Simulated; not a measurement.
# The valence band of Na3Ca3InP4 as photoemission sees it

What would valence photoemission of Na3Ca3InP4 look like, and what sets its shape? Spin–orbit coupling is left out of the bands unless a step names it.

Program: an electronic-structure code. Level of theory: DFT, PBE, plane-wave PAW, default files, scalar-relativistic, in the first sound run; inputs show where later runs differ. Results are calculated unless marked as measured.

## Step 1: Set-up

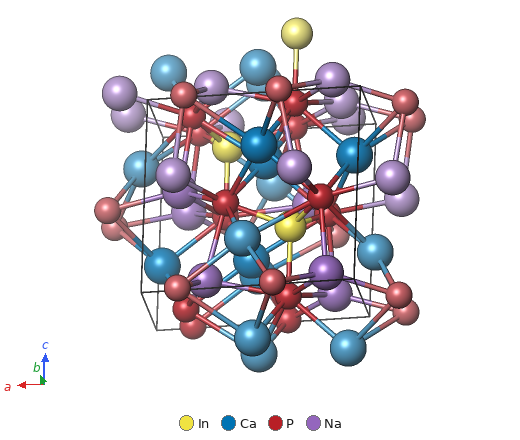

The starting structure, seen from a free direction (indium yellow, calcium blue, phosphorus red, sodium purple). Some periodic images of atoms are drawn too.

## Step 2: The base run

First the ground state, then the DOS by atom and shell, which the cross sections turn into spectra. The DOS is taken on a denser mesh than the density.

input.yaml reads:

```yaml
crystal:
  lattice:
    - [9.358, 0.0, 0.0]
    - [-4.679, 8.1042657286, 0.0]
    - [0.0, 0.0, 7.1477]
  atoms:
    - { symbol: In, position: [0.6666666667, 0.3333333333, 0.86022] }
    - { symbol: In, position: [0.3333333333, 0.6666666667, 0.36022] }
    - { symbol: Ca, position: [0.47302, 0.94604, 0.7375] }
    - { symbol: Ca, position: [0.94604, 0.47302, 0.2375] }
    - { symbol: Ca, position: [0.47302, 0.52698, 0.7375] }
    - { symbol: Ca, position: [0.52698, 0.05396, 0.2375] }
    - { symbol: Ca, position: [0.05396, 0.52698, 0.7375] }
    - { symbol: Ca, position: [0.52698, 0.47302, 0.2375] }
    - { symbol: P, position: [0.6666666667, 0.3333333333, 0.5] }
    - { symbol: P, position: [0.3333333333, 0.6666666667, 0.0] }
    - { symbol: P, position: [0.81532, 0.63064, 0.9745] }
    - { symbol: P, position: [0.63064, 0.81532, 0.4745] }
    - { symbol: P, position: [0.81532, 0.18468, 0.9745] }
    - { symbol: P, position: [0.18468, 0.36936, 0.4745] }
    - { symbol: P, position: [0.36936, 0.18468, 0.9745] }
    - { symbol: P, position: [0.18468, 0.81532, 0.4745] }
    - { symbol: Na, position: [0.8563, 0.7126, 0.5708] }
    - { symbol: Na, position: [0.7126, 0.8563, 0.0708] }
    - { symbol: Na, position: [0.8563, 0.1437, 0.5708] }
    - { symbol: Na, position: [0.1437, 0.2874, 0.0708] }
    - { symbol: Na, position: [0.2874, 0.1437, 0.5708] }
    - { symbol: Na, position: [0.1437, 0.8563, 0.0708] }
kpoints:
  mp_grid: { grid: [3, 3, 4] }
  band_path:
    path:
      - [[0.0, 0.0, 0.0], [0.5, 0.0, 0.0], [0.333333, 0.333333, 0.0], [0.0, 0.0, 0.0], [0.0, 0.0, 0.5], [0.5, 0.0, 0.5], [0.333333, 0.333333, 0.5], [0.0, 0.0, 0.5]]
      - [[0.5, 0.0, 0.5], [0.5, 0.0, 0.0]]
      - [[0.333333, 0.333333, 0.5], [0.333333, 0.333333, 0.0]]
    npoints: 6
scf:
  occupations: { method: fermi_dirac, width: 0.02 }
  n_extra_bands: 40
hamiltonian:
  xc: pbe
  pseudopotentials: { kind: paw }
output:
  forces: true
  stress: true
  dos:
    projected:
      site_lists:
        In1: [0, 1]
        Ca3: [2, 3, 4, 5, 6, 7]
        P9: [8, 9]
        P11: [10, 11, 12, 13, 14, 15]
        Na17: [16, 17, 18, 19, 20, 21]
    de: 0.05
    e_range: [-36, 12]
    nscf_kmesh: { grid: [6, 6, 6] }
  fatbands: true
```

The run is started by

```
dft run input.yaml --threads 4 --pin off --max-ram 8192MiB --backend cpu --events-out ev --progress --plain --runs-dir out
```

Numbers of over 12 decimals in the logs are rounded to 6 here.

Log:

```text
scf.n_extra_bands = 40 over 90 filled bands (N_el = 180.0): the run solves 130 bands
Engine: dft, aarch64-unknown-linux-gnu
Pseudopotentials: kind: paw
Pseudopotential: In, paw, valence charge 13, recommended cutoff 420 eV (normal), In.paw
Pseudopotential: Ca, paw, valence charge 10, recommended cutoff 420 eV (normal), Ca.paw
Pseudopotential: P, paw, valence charge 5, recommended cutoff 420 eV (normal), P.paw
Pseudopotential: Na, paw, valence charge 9, recommended cutoff 420 eV (normal), Na.paw
Functional definition: PBE
  parameter kappa = 0.804
  parameter beta = 0.066725
  exchange = pbe_x(kappa = kappa, mu = beta*pi^2/3)
  correlation = pbe_c(beta = beta)
Crystal: 22 atoms, lattice volume = 542.080 Å³
Basis set: ecut = 420 eV, 10607 PW (Γ), exchange–correlation on 128×128×96 points (8 copies of the dense FFT grid, shifted against one another)
Bands: 130, of which v1, the nominal top of the filled ones, is band 90 counted from 1 (89 counted from 0)
Symmetry: 12 space group operations
Space group: P63mc (ITA 186), of the structure as read, at distance tolerance 8.2e-5 Å
k-points: 9 of 36 (time reversal used)
Non-local potential: In, projectors of the file, l = 0: 2, l = 1: 2, l = 2: 2, l = 3: 2
Non-local potential: Ca, projectors of the file, l = 0: 3, l = 1: 2, l = 2: 2
Non-local potential: P, projectors of the file, l = 0: 2, l = 1: 2, l = 2: 2
Non-local potential: Na, projectors of the file, l = 0: 3, l = 1: 2, l = 2: 1
PAW form: soft (Blöchl's): semilocal exchange-correlation on the pseudo side does not see the compensation charge
PAW one-centre angular grid: In, 590 points (default); XC on 64 Gauss nodes
PAW one-centre angular grid: Ca, 110 points (default); XC on 64 Gauss nodes
PAW one-centre angular grid: P, 110 points (default); XC on 64 Gauss nodes
PAW one-centre angular grid: Na, 110 points (default); XC on 64 Gauss nodes
Initial density: superposition of atomic densities (neutral atoms: chi_scale 0, normalization atom), corrected by the library's trained network
Initial wavefunctions: pseudopotential atomic-orbital guess
Functional: x = pbe(κ = 0.804, μ = 0.219515), c = pbe(β = 0.066725)
SCF iter   1: F=—  HF=-37077.368235 eV  |F-HF|=—  |Δ(HF+E_count)|=         —  Δρ=1.21e-3  dr2=1.99e-2  ethr=1.77e-3  ⟨swp⟩=10.2  Hψ=6933  notcnv=0  defer=149
preconditioner: auto → Resta (q_TF=auto, 2.270 Å⁻¹)  ε∞=3.2  [insulator: Δε(μ)=1.091 eV  Ē_g=9.928 eV  σ=0.020 eV  W_gap=1.00  n_scr=118 (ndim 8)  ℏωp=14.6 eV  f_vac=0.059  D(μ)=0.00/eV (n_scr^D=0)  ε∞_Penn≈3.2]
SCF iter   2: F=—  HF=-37077.368440 eV  |F-HF|=—  |Δ(HF+E_count)|=   2.04e-4  Δρ=5.67e-4  dr2=2.85e-3  ethr=1.10e-5  ⟨swp⟩=3.0  Hψ=1701  notcnv=0  defer=289
SCF iter   3: F=—  HF=-37077.369066 eV  |F-HF|=—  |Δ(HF+E_count)|=   6.27e-4  Δρ=2.93e-4  dr2=6.88e-4  ethr=1.58e-6  ⟨swp⟩=2.0  Hψ=1124  notcnv=0  defer=289
SCF iter   4: F=—  HF=-37077.369715 eV  |F-HF|=—  |Δ(HF+E_count)|=   6.49e-4  Δρ=7.70e-5  dr2=8.43e-5  ethr=3.82e-7  ⟨swp⟩=2.0  Hψ=1215  notcnv=0  defer=289
SCF iter   5: F=—  HF=-37077.370209 eV  |F-HF|=—  |Δ(HF+E_count)|=   4.94e-4  Δρ=2.81e-5  dr2=1.17e-5  ethr=4.68e-8  ⟨swp⟩=2.0  Hψ=1163  notcnv=0  defer=289
SCF iter   6: F=—  HF=-37077.370229 eV  |F-HF|=—  |Δ(HF+E_count)|=   1.99e-5  Δρ=1.12e-5  dr2=2.44e-6  ethr=6.51e-9  ⟨swp⟩=3.2  Hψ=1439  notcnv=0  defer=289
SCF iter   7: F=—  HF=-37077.370230 eV  |F-HF|=—  |Δ(HF+E_count)|=   1.10e-6  Δρ=3.91e-6  dr2=1.70e-7  ethr=1.36e-9  ⟨swp⟩=2.0  Hψ=1245  notcnv=0  defer=289
SCF iter   8: F=-37077.370230 eV  HF=-37077.370230 eV  |F-HF|=7.28e-10  |Δ(HF+E_count)|=   1.20e-7  Δρ=1.03e-6  dr2=1.01e-8  ethr=5.56e-11  ⟨swp⟩=15.2  Hψ=6958  notcnv=0
SCF 1 converged in 8 iterations: F = -37077.370230 eV  dr2 = 1.01e-8
  greatest PAW one-centre occupation: 0.999 electrons in one spin orbital (limit 2), on the Na atom at site 21 (counted from 0), in its partial waves of l = 0
NSCF: frozen V_eff on 57 k-points
NSCF: frozen V_eff on 28 k-points
SCF converged after 8 iterations
Free energy (F): -37077.370230 eV
Harris-Foulkes:  -37077.370230 eV  (|F-HF|=7.28e-10)
Internal energy: -37077.370230 eV  (E = F + TS)
E sigma→0 (E₀):  -37077.370230 eV
Fermi energy:    6.156101 eV
--- Per-component energies (eV) ---
  E_band       = -2245.612248
  E_kinetic    = 3439.853760
  E_local      = -16472.829985  (includes V_loc(G=0)·N_el)
  E_nonlocal   = 2078.308653
  E_hartree    = 6011.485602
  E_xc         = -1984.701838
  E_vxc        = -2018.974267  (∫ρ·V_xc dr)
  E_paw        = -19594.822514  (= ΣΔE_a)
  E_vpaw       = -1294.938478  (= ΣTr[D̂ρ^β])
  E_aug_tail   = -0.000141  (compensation charges beyond the density's cutoff)
  E_ewald      = -10554.663767
  E_smearing   = -0.000000  (= −TS)
  E_closure    = -0.000000  (closes the sum)
  Σ components = -37077.370230   (vs F -37077.370230, Δ=0.00e0)
--- Forces (eV/Å), atoms counted from 1 ---
  atom   1  In     0.00000000    -0.00000000     0.24540902
  atom   2  In     0.00000000     0.00000000     0.24540902
  atom   3  Ca     0.00000000    -0.14163373    -0.01582683
  atom   4  Ca    -0.12265841    -0.07081687    -0.01582683
  atom   5  Ca    -0.12265841     0.07081687    -0.01582683
  atom   6  Ca     0.00000000     0.14163373    -0.01582683
  atom   7  Ca     0.12265841     0.07081687    -0.01582683
  atom   8  Ca     0.12265841    -0.07081687    -0.01582683
  atom   9  P     -0.00000000     0.00000000    -0.40692013
  atom  10  P      0.00000000    -0.00000000    -0.40692013
  atom  11  P      0.00000000    -0.10367154     0.08645172
  atom  12  P     -0.08978219    -0.05183577     0.08645172
  atom  13  P     -0.08978219     0.05183577     0.08645172
  atom  14  P     -0.00000000     0.10367154     0.08645172
  atom  15  P      0.08978219     0.05183577     0.08645172
  atom  16  P      0.08978219    -0.05183577     0.08645172
  atom  17  Na    -0.00000000     0.20023188    -0.01679262
  atom  18  Na     0.17340589     0.10011594    -0.01679262
  atom  19  Na     0.17340589    -0.10011594    -0.01679262
  atom  20  Na     0.00000000    -0.20023188    -0.01679262
  atom  21  Na    -0.17340589    -0.10011594    -0.01679262
  atom  22  Na    -0.17340589     0.10011594    -0.01679262
  max |Σ_I F_I| component: 2.86e-5 eV/Å
--- Stress (GPa, compression-positive) ---
        0.327949       0.000000       0.000000
        0.000000       0.327949       0.000000
        0.000000       0.000000       0.179536
  P = ⅓ Tr σ = 0.2785 GPa (2.785 kbar)
--- Band table (eV; the first three rows and the last of 9) ---
  k-point 0: bands = [... 86 lower, 4.7318, 5.3480, 5.3480, 5.6009, 6.7113, 7.1901, 7.1901, 7.2058, ... 36 higher]
  k-point 1: bands = [... 86 lower, 4.8049, 4.8666, 5.2509, 5.2509, 6.9536, 7.3051, 7.3952, 7.3952, ... 36 higher]
  k-point 2: bands = [... 86 lower, 5.0442, 5.0442, 5.0442, 5.0442, 7.2259, 7.2259, 7.5671, 7.5671, ... 36 higher]
  k-point 8: bands = [... 86 lower, 4.8781, 4.8781, 4.9623, 4.9623, 7.4421, 7.4421, 7.9595, 7.9595, ... 36 higher]
```

It took 3.8 min on 4 threads of Arm Neoverse V2, shared host; peak memory 3 GiB.

This step gave:

```yaml
free_energy: -37077.3702 eV
fermi_energy: 6.156 eV
symmetry_operations: 12
pressure: 0.2785 GPa
gap_on_the_k_mesh: 1.110 eV
zero_of_energy: valence-band maximum
share_of_occupied_states_in_no_projected_shell: 0.0141 of the occupied states in the window
gap_on_the_path: 1.110 eV
least_direct_gap_on_the_path: 1.110 eV
valence_top_on_path: 0 eV
```

The electronic bands at the labelled points (eV, zero at the valence-band maximum; v1 is the highest filled band, c1 the lowest empty one):

```tsv
point	v4	v3	v2	v1	c1	c2	c3	c4
Γ	-0.87	-0.25	-0.25	0.00	1.11	1.59	1.59	1.60
M	-0.68	-0.59	-0.33	-0.33	1.57	1.98	2.12	2.31
K	-0.77	-0.59	-0.45	-0.45	1.88	1.88	1.98	2.50
Γ	-0.87	-0.25	-0.25	0.00	1.11	1.59	1.59	1.60
A	-0.56	-0.56	-0.56	-0.56	1.62	1.62	1.97	1.97
L	-0.68	-0.68	-0.64	-0.64	1.77	1.77	2.23	2.23
H	-0.72	-0.72	-0.64	-0.64	1.84	1.84	2.36	2.36
A	-0.56	-0.56	-0.56	-0.56	1.62	1.62	1.97	1.97
jump to L	-0.68	-0.68	-0.64	-0.64	1.77	1.77	2.23	2.23
M	-0.68	-0.59	-0.33	-0.33	1.57	1.98	2.12	2.31
jump to H	-0.72	-0.72	-0.64	-0.64	1.84	1.84	2.36	2.36
K	-0.77	-0.59	-0.45	-0.45	1.88	1.88	1.98	2.50
```

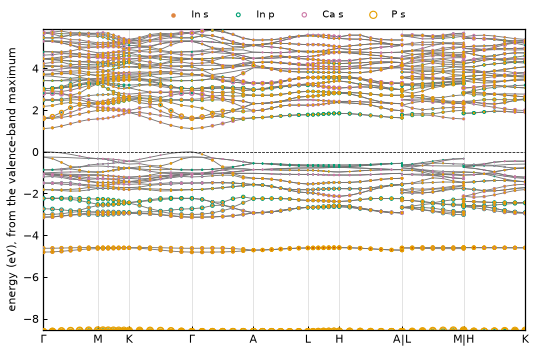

Electronic bands along the path; dots are coloured as in the legend, and their area grows with the weight.

The DOS has structure finer than the step of the table below, so its rows give means over 2.5 eV, whole bins alone (the curve runs from -25.1 to 5.03 eV). Peaks (eV: height): total -23.57: 360, -21.77: 260, -14.17: 120, -8.67: 49.8; P 3p -2.77: 11.5, -1.87: 16.8, -1.07: 31.6, -0.67: 22.2; P 3s -9.67: 10.7, -8.67: 38.5; In 5p -8.67: 6.46, -2.77: 3.06, -2.37: 2.56, 3.13: 2.80; Ca 4s -2.87: 1.99, 2.63: 1.77, 3.13: 2.39, 3.53: 2.01.

* holds the states left over by the projection beside any projected weight of its own, shared among the starred shells. Table of DOS by E, zero at the valence-band maximum; means over each step; 7 of 13 lines; values in states/eV/cell:

```tsv
E (eV)	total	P 3p	P 3s	In 5p	Ca 4s	Na 3s	In 5s
-22.5	28.8	0.0716	0.0115	0.0328	0.0144	0.0185	0.00410
-20.0	0	0	0	0	0	0	0
-17.5	0	0	0	0	0	0	0
-15.0	8.00	0.0441	0.0619	0.00269	0.00293	0.00210	3.0e-5
-12.5	0	0	0	0	0	0	0
-10.0	2.91	0.0626	1.90	0.166	0.255	0.157	0.326
-7.5	3.49	0.00301	2.73	0.463	0.0647	0.144	0.00535
-5.0	1.6	0.703	0.303	0.00502	0.0282	0.0482	0.488
-2.5	9.44	6.60	0.268	1.01	0.621	0.552	0.0174
0.0	8.18	7.24	0.0433	0.0786	0.114	0.101	0.00855
2.5	14.9	1.37	0.592	0.981	1.13	1.28	0.449
```

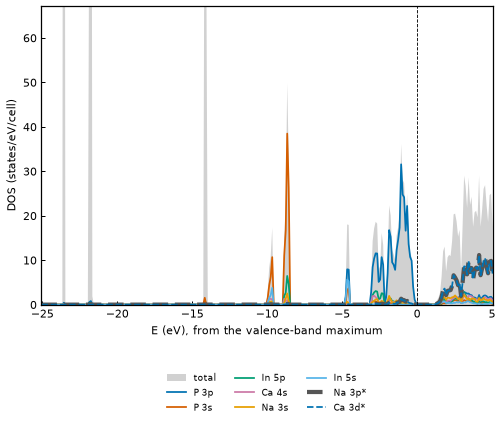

DOS against E. The peaks of deep states run off the scale.

Simulated valence spectra by photon energy, shown to 13 eV, since a deeper line would dwarf them at some energies; the 100 % can be that line's tail at the edge; this run's widths, added to any smearing of the DOS itself: Gaussian 0.1 eV, Lorentzian 0.1 eV. The intensity by binding energy, zero at the valence-band maximum; values in % of the maximum within 13 eV:

```tsv
binding energy (eV)	21.2 eV	150 eV	1253.6 eV	1486.7 eV	8047.8 eV
-1	0.512	0.514	0.160	0.144	0.0597
0	3.70	3.51	0.915	0.805	0.249
1	97.3	87.2	21.3	18.6	5.52
2	29.0	27.2	8.15	7.37	3.64
3	26.7	24.8	9.27	8.71	6.52
4	0.843	1.03	0.525	0.507	0.568
5	1.26	1.89	1.16	1.15	1.68
6	0.211	0.375	0.268	0.259	0.226
7	0.170	0.418	0.372	0.362	0.300
8	0.493	1.52	1.51	1.50	1.42
9	3.67	11.3	11.4	11.4	11.4
10	1.97	7.50	7.34	7.41	9.38
11	0.0893	0.460	0.731	0.696	0.403
12	-	0.446	1.16	1.09	0.415
```

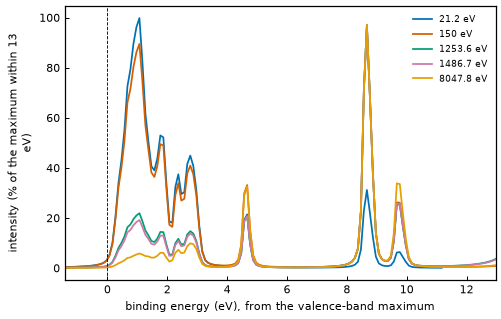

Intensity, plotted against binding energy.

Maxima picked by a test of local sharpness, so broad peaks and shoulders can be missing; peaks within 0.45 eV of a curve's cut are left out. Valence peaks, by row, the first 40 of 47 rows:

```tsv
photon energy (eV)	binding energy (eV)	height (% of the maximum within 13 eV)	main shell	its share (%)
21.2	9.693	6.954	P 3s	55.88
21.2	8.643	32.16	P 3s	47.79
21.2	4.643	23.98	P 3p	80.57
21.2	2.743	45.34	P 3p	69.65
21.2	2.343	38.63	P 3p	69.95
21.2	1.793	55.22	P 3p	75.29
21.2	1.093	100	P 3p	73.58
150	23.54	3572	Na 2p	99.9
150	21.79	1449	Ca 3p	99.53
150	14.19	147.8	In 4d	97.15
150	9.693	29.37	P 3s	81.99
150	8.643	100	P 3s	95.25
150	4.643	37.23	P 3p	58.58
150	2.743	41.26	P 3p	86.39
150	2.343	34.9	P 3p	87.41
150	1.843	51.71	P 3p	90.81
150	1.093	89.71	P 3p	92.59
1254	23.54	366.5	Na 2p	99.53
1254	21.79	751.2	Ca 3p	99.75
1254	14.19	863.5	In 4d	99.68
1254	9.693	28.43	P 3s	77.74
1254	8.643	100	P 3s	87.42
1254	4.643	23.32	P 3s	38.44
1254	2.743	14.77	P 3p	56.52
1254	2.343	11.97	P 3p	59.65
1254	1.843	15.1	P 3p	72.82
1254	1.093	21.98	P 3p	88.48
1487	23.54	300.7	Na 2p	99.48
1487	21.79	682.1	Ca 3p	99.74
1487	14.19	807.4	In 4d	99.66
1487	9.693	28.79	P 3s	76.91
1487	8.643	100	P 3s	87.59
1487	4.643	23.33	In 5s	40.47
1487	2.743	13.8	P 3p	52.25
1487	2.343	11.12	P 3p	55.48
1487	1.843	13.6	P 3p	69.81
1487	1.093	19.27	P 3p	87.19
8048	23.54	44.4	Na 2p	98.54
8048	21.79	221.2	Ca 3p	99.41
8048	14.19	256.4	In 4d	99.02
```

The intensity has structure finer than the step of the table below, so its rows give means over 2.5 eV, whole bins alone (the curve runs from -25.1 to 1.43 eV). Peaks (eV: height): P K-beta -0.97: 99.9; P K-beta, E along x -1.07: 97.1; P K-beta, E along y -1.07: 97.1; P K-beta, E along z -0.87: 109; P L2,3 -9.77: 24.3, -8.67: 99.6.

Shapes are the site's partial DOS without matrix elements, which overweights lines from ligand s bands. The intensity by emission energy less the core level's binding energy, zero at the valence-band maximum; means over each step; values in % of the unpolarised maximum:

```tsv
emission energy less the core level's binding energy (eV)	P K-beta	P K-beta, E along x	P K-beta, E along y	P K-beta, E along z	P L2,3
-22.5	0.402	0.395	0.395	0.415	0.0527
-20.0	0.107	0.105	0.105	0.112	0.00292
-17.5	0.0924	0.0924	0.0924	0.0925	0.00454
-15.0	0.335	0.340	0.340	0.325	0.289
-12.5	0.237	0.239	0.239	0.234	0.0311
-10.0	0.658	0.680	0.680	0.612	10.2
-7.5	0.754	0.751	0.751	0.760	11.0
-5.0	6.11	5.82	5.82	6.70	1.41
-2.5	43.0	45.4	45.4	38.4	1.23
0.0	39.6	37.1	37.1	44.6	0.210
```

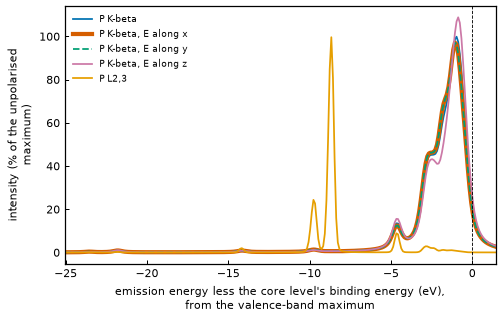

Intensity, plotted against emission energy less the core level's binding energy.

The spectra weight each projected shell by its atomic cross section (Dirac–Hartree–Slater) and angular factor, for unpolarised light with the analyser at 54.7° from the beam. Broadening, on top of any smearing of the DOS itself: a Gaussian of 0.1 eV and a Lorentzian of 0.1 eV plus 0 times the binding energy (full widths), Fermi edge at 300 K. Curves are cut 10 eV under the photon energy, above any shell that the free atom's threshold puts out of reach, or at the lower edge of the window: 11.2 eV at 21.2 eV, 25.1 eV at 150 eV, 25.1 eV at 1253.6 eV, 25.1 eV at 1486.7 eV and 25.1 eV at 8047.8 eV. A star in tables and legends marks shells that hold the states left over by the projection (1.4 % of the filled ones), a stand-in for orbitals that the files don't project on. Dipole terms alone, which is rough above 3 keV; no background, satellites or final-state effects.

Share of each shell in the spectrum's area (%), by photon energy:

```tsv
shell	21.2 eV	150 eV	1253.6 eV	1486.7 eV	8047.8 eV
Ca 3p	0.0	26.4	30.1	29.8	25.6
In 5s	0.1	0.2	0.7	0.8	5.6
In 5p	7.4	0.1	0.7	0.8	3.0
In 4d	0.0	3.4	44.1	45.1	37.7
Na 2p	0.0	57.3	12.9	11.5	4.5
P 3s	4.6	3.3	6.6	7.2	19.6
P 3p	68.3	8.8	4.5	4.3	2.5
Ca 3d*	17.1	0.4	0.0	0.0	0.0
```

At this level the gap is 1.11 eV on the path.

(Continued in part 2 of 3.)

[Logs are printed without paths, hosts, clocks, repeated set-up lines and the standing remarks that a program may print on its own settings, such as how far it seeks lower states.]

[Hosts, paths, dates, database ids (printed as entryN), source tags and the programs' standing remarks are cut or masked in the printed files.]

[Maps of the electrostatic potential energy from the program leave out the sawtooth potential of an applied field or a dipole correction, so their vacuum need not be flat; work functions include it.]

[Peak lists hold at most the 14 tallest peaks of each spectrum; further lines can be left out.]
